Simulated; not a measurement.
# Formation energy of V_F in KPF₆

An F vacancy (V_F) in KPF₆ (R3̄), in a supercell of 64 atoms. The energies are PBEsol results of an electronic-structure code. Formation energies are given with chemical potentials of the pure elements. For F this is the F-rich limit, where the defect costs the most; other conditions shift all charge states alike. Each straight piece belongs to one charge state, whose charge is the slope; dots mark the transition levels.

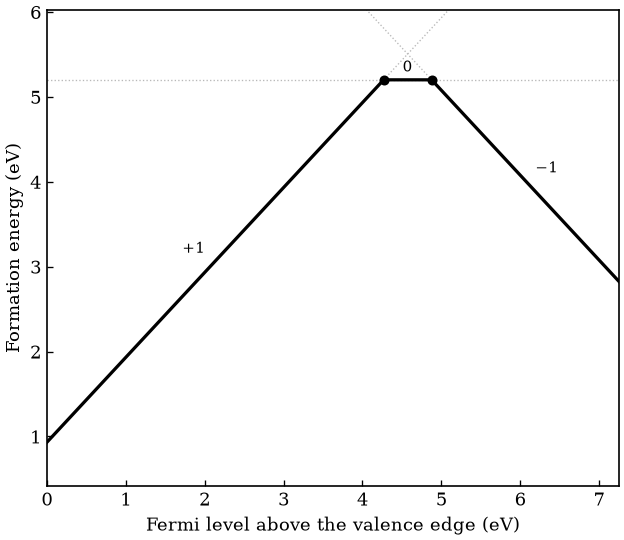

From the valence edge to the conduction edge the lowest charge state goes +1 → 0 → −1. The transition levels are ε(+1/0) = 4.27 eV and ε(0/−1) = 4.88 eV above the valence edge.

Charge states from +1 to −1 were run. Charged states carry corrections for the periodic images and the potential's zero, of up to 0.42 eV. The gap of 7.25 eV is that of PBEsol, which is as a rule too small; with a hybrid functional levels can move by an eV or more too. Whether KPF₆ takes this structure at room conditions isn't tested here.

Values given without a source come from calculations.

Wall times in the study that this comes from, which may hold more runs than are used here, all on 4 threads of Arm Neoverse V1, shared host:

| run | level | formula | atoms | charge | k-mesh | cutoff | runs | wall time |
| --- | --- | --- | --- | --- | --- | --- | --- | --- |
| relaxation of atoms | PBEsol | K8P8F47 | 63 | -1 | 1×1×1 | 420 eV | 1 | 2.5 min |
| relaxation of atoms | PBEsol, spin-polarised | K8P8F47 | 63 | 0 | 1×1×1 | 420 eV | 1 | 2.8 min |
| relaxation of atoms | PBEsol | K8P8F47 | 63 | +1 | 1×1×1 | 420 eV | 1 | 3.1 min |
| relaxation of atoms and bands | PBEsol | KPF6 | 8 | 0 | 2×2×2 | 420 eV | 1 | 3.1 s |
| SCF, from a saved state | PBEsol | K8P8F47 | 63 | -1 | 2×2×2 | 420 eV | 1 | 81 s |
| SCF, from a saved state | PBEsol, spin-polarised | K8P8F47 | 63 | 0 | 2×2×2 | 420 eV | 2 | 3.6 to 3.7 min each |
| SCF and fields at the nuclei, from a saved state | PBEsol, spin-polarised | K8P8F47 | 63 | 0 | 2×2×2 | 420 eV | 1 | 2.9 min |
| SCF, from a saved state | PBEsol | K8P8F47 | 63 | +1 | 2×2×2 | 420 eV | 1 | 1.8 min |
| SCF and bands | PBEsol | KPF6 | 8 | 0 | 4×4×4 | 420 eV | 1 | 3.6 s |
| place-levels (post-processing) | PBEsol | K8P8F47 | 63 | 0 | – | – | 1 | 0.36 s |

Each time is that of one step. Some steps read the files of earlier runs, which need not all be listed here.
